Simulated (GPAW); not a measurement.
# K₂Te: electron bands

K₂Te (space group Fm3̄m, No. 225), with a = 8.152 Å. The bands below were taken from an LDA calculation by GPAW (a plane-wave cutoff of 450 eV). Dots are the computed points. Zero is the top of the valence band.

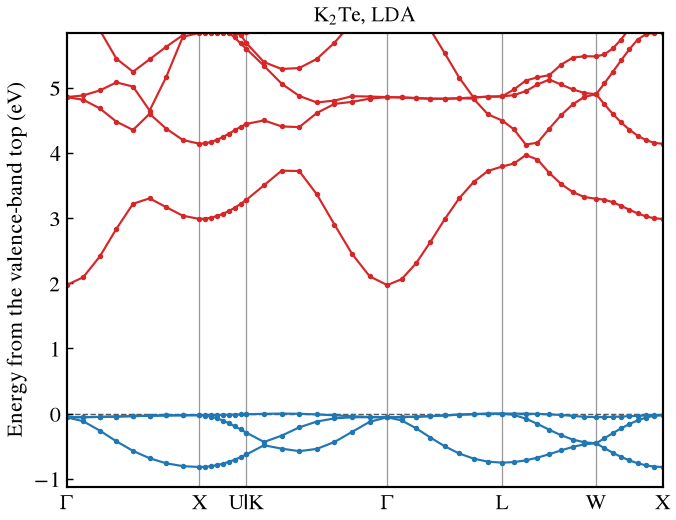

On the lines shown, the highest filled state is at L, the lowest empty one at Γ. That makes an indirect gap of 1.97 eV. Vertical transitions start at 2.03 eV, at Γ. The uppermost set of filled bands, three in number, spans 0.8 eV on these lines. Gaps from LDA tend to fall short of measured ones, often by a third or more. Spin–orbit coupling is left out; with Te in the crystal it would split and shift some of these bands, gaps included.

Measured cost of this study's runs, whether or not they are used above (GPAW, LDA, K2Te, 3 atoms, cutoff 450 eV), all on 4 MPI ranks of Arm Neoverse V2, shared host:

| run | k-mesh | wall time |
| --- | --- | --- |
| SCF | 6×6×6 | 9.7 s |
| bands | – | 27 s |

Each time is that of one step. Some steps read the files of earlier runs, which need not all be listed here.
